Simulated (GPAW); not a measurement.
## A GW run on AlAs (P6_3mc) in GPAW, with inputs changed

Aim: change inputs of a GW run on AlAs (P6_3mc) and see what moves.

Calculated with GPAW 26.7.0; LDA and many-body steps on it, plane waves.

### 1. The structure

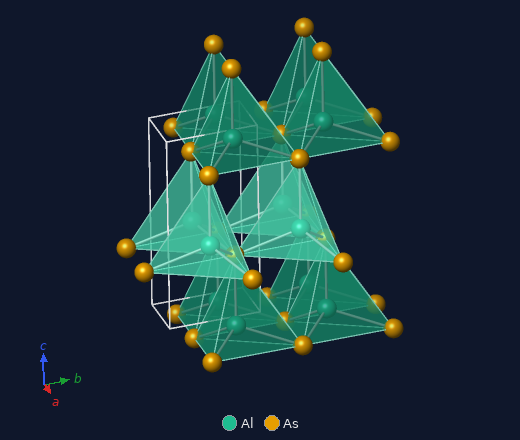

The starting structure, seen slightly off an axis (aluminium teal, arsenic orange). 2×2×1 cells are drawn. Some periodic images of atoms are drawn too.

Structure file:

```
Al As
1.0
     4.00239    0.00000    0.00000
    -2.00120    3.46617    0.00000
     0.00000    0.00000    6.57780
Al As
2 2
Direct
  0.33333 0.66667 0.00068
  0.66667 0.33333 0.50068
  0.33333 0.66667 0.37532
  0.66667 0.33333 0.87532
```

The cell and positions are those that the Materials Project relaxed with its own functionals (PBE, PBE+U or r2SCAN), kept fixed. This is not the form that AlAs usually takes at ambient conditions.

### 2. Base

This step: GPAW 26.7.0; G0W0 on LDA, plane waves, PAW.

G0W0 replaces the xc potential by the self-energy, built once from these orbitals. Only a window of levels is corrected, while the sums run over the empty bands that the input names.

run.py reads:

```python
import json
import numpy as np
from gpaw.mpi import world
from gpaw.response.g0w0 import G0W0

gw = G0W0('full.gpw',
    filename='gw',
    kpts=[0],
    bands=(6, 10),
    ecut=48,
    nbands=68,
    integrate_gamma='WS',
    ppa=True)
gw.calculate()
res = {mode: {k: v for k, v in r.items() if k != 'sigma_eskwn'}
       for mode, r in gw.all_results.items()}

if world.rank == 0:
    with open('result.json', 'w') as f:
        json.dump(res, f, default=lambda x: x.tolist())
```

Launch:

```
$ mpirun -n 4 gpaw python run.py
```

Numbers of over 12 decimals in the logs are rounded to 6 here.

Log:

```text
Using integrator: PointIntegrator
FrequencyGridDescriptor(from 0.000+0.000j to 0.000+27.211j eV, 2 points)
Nonperiodic BCs:  [False False False]
Using integrator: PointIntegrator
FrequencyGridDescriptor(from 0.000+0.000j to 0.000+27.211j eV, 2 points)
Nonperiodic BCs:  [False False False]
  ___  _ _ _
 |   || | | |
 | | || | | |
 |__ ||_____|
 |___|

BZ k-points: Symmetries present (total): 6

  [... matrices ...]
18 k-points: 3 x 3 x 2 Monkhorst-Pack grid + [0.000000,0.000000,1/4]
6 k-points in the irreducible part of the Brillouin zone
       k-points in crystal coordinates                weights
   0:     0.00000000    0.00000000    0.00000000          1/18
   1:     0.00000000    0.00000000    0.50000000          1/18
   2:     0.33333333    0.00000000    0.00000000          6/18
   3:     0.33333333    0.00000000    0.50000000          6/18
   4:     0.33333333    0.33333333    0.00000000          2/18
   5:     0.33333333    0.33333333    0.50000000          2/18

Distributing spins, k-points and bands (1 x 1 x 4) over 4 processes
Number of blocks: 1

Quasi particle states:
k-points (IBZ indices): [0]
Band range: (6, 10)
  [... matrices ...]
Computational parameters:
Plane wave cut-off: 48 eV
Number of bands: 68
Coulomb cutoff: None
Broadening: 0.1 eV

fxc modes: GW
Kernel: RPA
Using Godby-Needs plasmon-pole approximation:
  Fitting energy: i*E0, E0 = 1.000 Hartree
Summing all q:

Calculating screened Coulomb potential
No Coulomb truncation
FrequencyGridDescriptor(from 0.000+0.000j to 0.000+27.211j eV, 2 points)
Removing empty qpoint cache files...

Calculating chi0 body with:
    Ground state adapter containing:
    Number of spins: 1
    Number of kpoints: 18
    Number of irreducible kpoints: 6
    Number of completely occupied states: 8
    Number of partially occupied states: 8
    Occupied states memory: 1.708984375 M / cpu

    Linear response parametrization:
    q_c: [0.0, 0.0, 0.0]
    Number of frequency points: 2
    Planewave cutoff: 48.0
    Number of bands: 68
    Number of planewaves: 67
    Broadening (eta): 1e-06
    comm.size: 4
    kncomm.size: 4
    blockcomm.size: 1

    Memory estimate of potentially large arrays:
        chi0_wGG: 0.136993 M / cpu
Integrating chi0 body.

Symmetries of q_c:
    Direct symmetries (Uq -> q): 6
    Indirect symmetries (TUq -> q): 6
In total 12 allowed symmetries.

  [... matrices ...]
6 groups of equivalent kpoints. 66.666667% reduction.

Integral kind: response function
Integrating chi0 head and wings.

Symmetries of q_c:
    Direct symmetries (Uq -> q): 6
    Indirect symmetries (TUq -> q): 6
In total 12 allowed symmetries.

  [... matrices ...]
6 groups of equivalent kpoints. 66.666667% reduction.

Integral kind: response function wings

Calculating chi0 body with:
    Ground state adapter containing:
    Number of spins: 1
    Number of kpoints: 18
    Number of irreducible kpoints: 6
    Number of completely occupied states: 8
    Number of partially occupied states: 8
    Occupied states memory: 1.708984375 M / cpu

[... the further q-points ...]

Results:
f:      Occupation numbers
eps:     KS-eigenvalues [eV]
vxc:     KS vxc [eV]
exx:     Exact exchange [eV]
sigma:   Self-energies [eV]
dsigma:  Self-energy derivatives
Z:       Renormalization factors
qp:      QP-energies [eV]

k-point 0 (0): (0.000, 0.000, 0.000)                GW
band       f     eps     vxc     exx   sigma  dsigma       Z      qp
                                                                   GW
   6   1.000   4.114 -14.332 -16.129   1.971  -0.269   0.788   4.252
   7   1.000   4.114 -14.332 -16.129   1.972  -0.269   0.788   4.252
   8   0.000   5.778 -12.260  -7.620  -3.581  -0.261   0.793   6.618
   9   0.000   5.948 -14.424  -9.588  -3.453  -0.258   0.795   7.048
```

Run time: 10 s. Hardware: 4 MPI ranks of Arm Neoverse N1, shared host; peak memory 1.1 GiB.

This step gave:

```yaml
g0w0_gap_on_the_points_computed: 2.365 eV
least_direct_g0w0_gap_on_the_computed_points: 2.365 eV
z_at_the_valence_top: 0.7881
z_at_the_conduction_bottom: 0.7929
starting_gap_on_the_mesh: 1.664 eV
k_of_the_valence_top: 0, 0, 0
k_of_the_conduction_bottom: 0, 0, 0
```

The gap on the mesh goes from 1.66 eV to 2.37 eV, a correction of +0.70 eV.

### 3. Unknown kernel

This step: G0W0 with a vertex from the B3LYP kernel on LDA, plane waves, PAW.

run.py, as its differences from that of step 2:

```diff
@@ -9,6 +9,7 @@
     bands=(6, 10),
-    ecut=48,
-    nbands=68,
+    ecut=64,
+    nbands=106,
     integrate_gamma='WS',
-    ppa=True)
+    ppa=True,
+    xc='B3LYP')
 gw.calculate()
```

Launch:

```
$ mpirun -n 4 gpaw python run.py
```

Log:

```text
Using integrator: PointIntegrator
FrequencyGridDescriptor(from 0.000+0.000j to 0.000+27.211j eV, 2 points)
Nonperiodic BCs:  [False False False]
Using integrator: PointIntegrator
FrequencyGridDescriptor(from 0.000+0.000j to 0.000+27.211j eV, 2 points)
Nonperiodic BCs:  [False False False]

--- the script ended with ---
AttributeError: 'XCFlags' object has no attribute 'xc'
```

Run time: 13 s. Hardware: 4 MPI ranks; peak memory 0.55 GiB.

The run stopped with an error after 13 s.

The program's words: AttributeError: 'XCFlags' object has no attribute 'xc'

The fault put into this input: unknown kernel.

### 4. Side by side

Times are wall times on 4 MPI ranks of Arm Neoverse N1, shared host, good to a factor of about two.

```
 run   mesh  bands  screening cutoff (eV)  DFT gap (eV)  gap on the mesh (eV)  direct (eV)  time
base  3×3×2     68                     48         1.664                 2.365        2.365  10 s
```

### 5. What came out

* base: 2.365 eV
* known limits: not at the basis limit; no spin-orbit coupling; coarse k mesh

In words: Bands and cutoff are finite, so the gap is not at the basis limit. The miss can reach some tenths of an eV and take either sign; the mesh is an error of its own. These stock PAW sets were not made for GW; the filled d or f shell of As lies in the frozen core, which bears on start and correction. In the G0W0 run levels were corrected at 1 k point alone, so a gap called «on the mesh» is the least over those, and an edge elsewhere would be missed. The 3×3×2 mesh is coarse for this cell, which bears on the long-range parts of exchange and screening. The many-body steps are scalar-relativistic: spin-orbit coupling is not in them.

[Paths, hosts, dates, memory and timing lines, banners, echoed tables and standing remarks are left out of the program output.]

[Logs are printed without paths, hosts, clocks, repeated set-up lines and the standing remarks that a program may print on its own settings, such as how far it seeks lower states.]

[Runs of the session that timed out or met a known fault of the program may be left out.]

[Hosts, paths, dates, database ids (printed as entryN), source tags and the programs' standing remarks are cut or masked in the printed files.]
